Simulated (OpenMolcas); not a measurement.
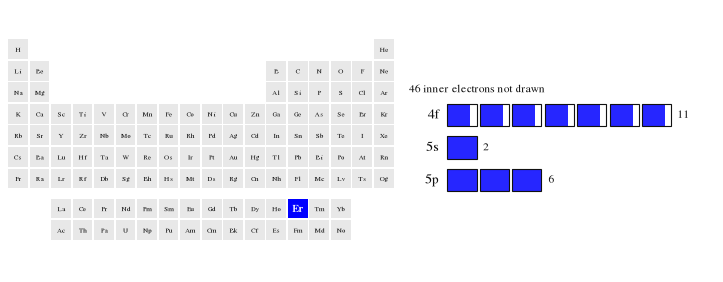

Fig. 1: Left, the place of erbium in the periodic table; right, the outer shells of the leading configuration of the lowest level: a box for each of the 2l + 1 orbitals, shaded by the share of the shell that is filled, with the electron count at the right.

**Run report: Er³⁺, multiconfigurational calculation (part 1 of 2)**

- system: Er³⁺, among 8 point charges of −0.5 e at 2.5 Å, cube (Oh), whose field is part of the energies.
- method: state-averaged CASSCF, active space 11 electrons in the shell 4f, basis ANO-RCC-VDZP, DKH2 scalar Hamiltonian, spin-orbit coupling by RASSI with atomic mean-field integrals (OpenMolcas)

The input:
```
&GATEWAY
Coord
1

Er 0.0 0.0 0.0
Basis=ANO-RCC-VDZP
Group=XYZ
NoMove
AngMom=0.0 0.0 0.0
AMFI
XField
4 Angstrom 0
1.443376 1.443376 1.443376 -0.500000
1.443376 1.443376 -1.443376 -0.500000
1.443376 -1.443376 1.443376 -0.500000
1.443376 -1.443376 -1.443376 -0.500000
&SEWARD
&RASSCF
FileOrb=start.orb
Symmetry=2
Spin=4
nActEl=11 0 0
Inactive=15 12
Ras2=0 7
CIRoot=35 35 1
SDav=35
CIMx=300
Iter=120 100
PrWF=0.3
OrbListing=Nothing
MaxOrb=0
>>> COPY $Project.JobIph JOB001
&RASSCF
FileOrb=start.orb
Symmetry=2
Spin=2
nActEl=11 0 0
Inactive=15 12
Ras2=0 7
CIRoot=112 112 1
SDav=112
CIMx=300
Iter=120 100
PrWF=0.3
OrbListing=Nothing
MaxOrb=0
CIOnly
>>> COPY $Project.JobIph JOB002
&RASSI
NrOfJobIphs=2 30 73
1 2 3 4 5 6 7 8 9 10 11 12 13 14 15 16 17 18 19 20 21 22 23 24 25 26 27
28 29 30
1 2 3 4 5 6 7 8 9 10 11 12 13 14 15 16 17 18 19 20 21 22 23 24 25 26 27
28 29 30 31 32 33 34 35 36 37 38 39 40 41 42 43 44 45 46 47 48 49 50 51
52 53 54 55 56 57 58 59 60 61 62 63 64 65 66 67 68 69 70 71 72 73
IphNames
JOB001
JOB002
EJob
SpinOrbit
DIPRint=1.0
SOCoupling=1000.0
Subsets=2
Property=9
'ANGMOM' 1 'ANGMOM' 2 'ANGMOM' 3 'MLTPL  1' 1 'MLTPL  1' 2 'MLTPL  1' 3
'AMFI' 1 'AMFI' 2 'AMFI' 3
SOProperty=3
'ANGMOM' 1 'ANGMOM' 2 'ANGMOM' 3
```

The file start.orb holds starting orbitals from an earlier step. A driver script formed the levels outside the program, from RASSI's spin-orbit matrix and the active-space energies, averaged over the components of each term or state.

Hardware: 1 CPU thread, shared host.

The program's output (extracts):
```
--- SEWARD ---
Basis set label: ER.ANO-RCC...7S6P4D2F1G.

      Electronic valence basis set:
      ------------------
      Associated Effective Charge  68.000000 au
      Associated Actual Charge     68.000000 au
      Nuclear Model: Point charge

      Shell  nPrim  nBasis  Cartesian Spherical Contaminant
         s      25       7        X
         p      22       6        X
         d      15       4                 X
         f      11       2                 X
         g       4       1                 X
                  Relativistic Douglas-Kroll-Hess integrals:
                    - DKH order of Hamiltonian: 2
                    - DKH order of Properties : 0
                  Atomic mean-field integrals
--- RASSCF ---
Wave function specifications:
      -----------------------------

      Number of closed shell electrons          54
      Number of electrons in active shells      11
      Max number of holes in RAS1 space          0
      Max nr of electrons in RAS3 space          0
      Number of inactive orbitals               27
      Number of active orbitals                  7
      Number of secondary orbitals              34
      Spin quantum number                      1.5
      State symmetry                             2
Orbital specifications:
      -----------------------

      Symmetry species                           1   2
                                                ag  au
      Frozen orbitals                            0   0
      Inactive orbitals                         15  12
      Active orbitals                            0   7
      RAS1 orbitals                              0   0
      RAS2 orbitals                              0   7
      RAS3 orbitals                              0   0
      Secondary orbitals                        21  13
      Deleted orbitals                           0   0
      Number of basis functions                 36  32
      Number of CSFs                            35
      Number of root(s) required                35
      Iter CI   SX   CI       RASSCF       Energy    max ROT     max BLB   max BLB  Level Ln srch  Step   QN
          iter iter root      energy       change     param      element    value   shift minimum  type update
 Nr of preliminary CI iterations:   1
      Total energies have been shifted. Add               -13000.00 au
        1   1    7    0   -75.25200590    0.00E+00  -6.57E-02   14  27 2  3.67E-01*  0.00   0.00    SX    NO
        2   1    8    0   -75.28462456   -3.26E-02*  7.26E-02   16  29 2 -3.65E-01*  0.00   0.00    SX    NO
        3   1    7    0   -75.26418410    2.04E-02*  7.33E-02   14  27 2  4.09E-01*  0.00   0.00    SX    NO
        4   1    8    0   -75.27062902   -6.44E-03*  7.55E-02   16  29 2 -3.80E-01*  0.00   0.00    SX    NO
        5   1    7    0   -75.24997557    2.07E-02*  4.10E-02   16  29 2  4.31E-01*  0.00   0.49    SX   YES
        6   1    6    0   -75.40347531   -1.53E-01*  2.43E-03   16  29 2 -2.29E-02*  0.00   0.94    QN   YES
        7   1    5    0   -75.40401654   -5.41E-04*  5.29E-04   16  29 2  5.26E-03*  0.00   0.85    QN   YES
        8   1    5    0   -75.40403792   -2.14E-05* -3.07E-05   16  29 2  1.57E-04*  0.00   1.02    QN   YES
        9   1    4    0   -75.40403798   -5.91E-08*  3.67E-06   10  23 2  2.13E-05   0.00   1.10    QN   YES
       10   1    3    0   -75.40403798   -6.09E-10  -1.36E-07   15  16 1 -7.43E-07   0.00   1.01    QN   YES
      Convergence after 10 iterations
       11   1    3    0   -75.40403798    1.27E-11  -1.36E-07   15  16 1 -7.33E-08   0.00   1.01    QN   YES
      Natural orbitals and occupation numbers for root  1
      sym 2:   1.834106   1.271308   1.716617   1.261843   1.770264   1.501673   1.644189
      Natural orbitals and occupation numbers for root  2
      sym 2:   1.365713   1.271308   1.569358   1.921204   1.447191   1.624150   1.801074
      Natural orbitals and occupation numbers for root  3
      sym 2:   1.352253   1.141055   1.673512   1.296758   1.934032   1.899261   1.703129
::    RASSCF root number  1 Total energy: -13075.48690653
::    RASSCF root number  2 Total energy: -13075.48690653
::    RASSCF root number  3 Total energy: -13075.48689750
::    RASSCF root number  4 Total energy: -13075.48689750
::    RASSCF root number  5 Total energy: -13075.48689750
::    RASSCF root number  6 Total energy: -13075.48669490
::    RASSCF root number  7 Total energy: -13075.48667268
::    RASSCF root number  8 Total energy: -13075.48667268
::    RASSCF root number  9 Total energy: -13075.48667268
::    RASSCF root number 10 Total energy: -13075.48664015
::    RASSCF root number 11 Total energy: -13075.48664015
::    RASSCF root number 12 Total energy: -13075.48664015
::    RASSCF root number 13 Total energy: -13075.48660198
::    RASSCF root number 14 Total energy: -13075.40413397
::    RASSCF root number 15 Total energy: -13075.40413397
::    RASSCF root number 16 Total energy: -13075.40413397
::    RASSCF root number 17 Total energy: -13075.40404011
::    RASSCF root number 18 Total energy: -13075.40402901
::    RASSCF root number 19 Total energy: -13075.40402901
::    RASSCF root number 20 Total energy: -13075.40402901
::    RASSCF root number 21 Total energy: -13075.40377722
::    RASSCF root number 22 Total energy: -13075.35704404
::    RASSCF root number 23 Total energy: -13075.35704404
::    RASSCF root number 24 Total energy: -13075.35704404
::    RASSCF root number 25 Total energy: -13075.35667996
::    RASSCF root number 26 Total energy: -13075.35667996
::    RASSCF root number 27 Total energy: -13075.35663454
::    RASSCF root number 28 Total energy: -13075.35663454
::    RASSCF root number 29 Total energy: -13075.35663454
::    RASSCF root number 30 Total energy: -13075.35656975
--- RASSCF ---
Wave function specifications:
      -----------------------------

      Number of closed shell electrons          54
      Number of electrons in active shells      11
      Max number of holes in RAS1 space          0
      Max nr of electrons in RAS3 space          0
      Number of inactive orbitals               27
      Number of active orbitals                  7
      Number of secondary orbitals              34
      Spin quantum number                      0.5
      State symmetry                             2
Orbital specifications:
      -----------------------

      Symmetry species                           1   2
                                                ag  au
      Frozen orbitals                            0   0
      Inactive orbitals                         15  12
      Active orbitals                            0   7
      RAS1 orbitals                              0   0
      RAS2 orbitals                              0   7
      RAS3 orbitals                              0   0
      Secondary orbitals                        21  13
      Deleted orbitals                           0   0
      Number of basis functions                 36  32
      Number of CSFs                           112
      Number of root(s) required               112
      Iter CI   SX   CI       RASSCF       Energy    max ROT     max BLB   max BLB  Level Ln srch  Step   QN
          iter iter root      energy       change     param      element    value   shift minimum  type update
 Nr of preliminary CI iterations:   1
        1   1    0    0-13075.27913348    0.00E+00   0.00E+00   17  30 2 -1.14E-02*  0.00   0.00    SX    NO
      Natural orbitals and occupation numbers for root  1
      sym 2:   1.516731   1.582128   1.562386   1.578427   1.579587   1.590598   1.590142
      Natural orbitals and occupation numbers for root  2
      sym 2:   1.592231   1.576343   1.583449   1.586698   1.548936   1.589594   1.522750
      Natural orbitals and occupation numbers for root  3
      sym 2:   1.589366   1.577326   1.584407   1.522546   1.590262   1.548713   1.587381
::    RASSCF root number  1 Total energy: -13075.40550010
::    RASSCF root number  2 Total energy: -13075.40550010
::    RASSCF root number  3 Total energy: -13075.40550010
::    RASSCF root number  4 Total energy: -13075.40549843
::    RASSCF root number  5 Total energy: -13075.40549843
::    RASSCF root number  6 Total energy: -13075.40546950
::    RASSCF root number  7 Total energy: -13075.40546950
::    RASSCF root number  8 Total energy: -13075.40546950
::    RASSCF root number  9 Total energy: -13075.40546502
::    RASSCF root number 10 Total energy: -13075.40546502
::    RASSCF root number 11 Total energy: -13075.40546502
::    RASSCF root number 12 Total energy: -13075.37856879
::    RASSCF root number 13 Total energy: -13075.37856879
::    RASSCF root number 14 Total energy: -13075.37856879
::    RASSCF root number 15 Total energy: -13075.37851017
::    RASSCF root number 16 Total energy: -13075.37851017
::    RASSCF root number 17 Total energy: -13075.37848538
::    RASSCF root number 18 Total energy: -13075.37848538
::    RASSCF root number 19 Total energy: -13075.37848538
::    RASSCF root number 20 Total energy: -13075.37845224
::    RASSCF root number 21 Total energy: -13075.36423299
::    RASSCF root number 22 Total energy: -13075.36423299
::    RASSCF root number 23 Total energy: -13075.36423299
::    RASSCF root number 24 Total energy: -13075.36421122
::    RASSCF root number 25 Total energy: -13075.36421122
::    RASSCF root number 26 Total energy: -13075.36421122
::    RASSCF root number 27 Total energy: -13075.36406361
::    RASSCF root number 28 Total energy: -13075.36400218
::    RASSCF root number 29 Total energy: -13075.36400218
::    RASSCF root number 30 Total energy: -13075.36400218
```

(Continued in part 2.) Outcome of the run: converged.

The OpenMolcas run behind this needed 30 s of wall time on one thread (processor not recorded).
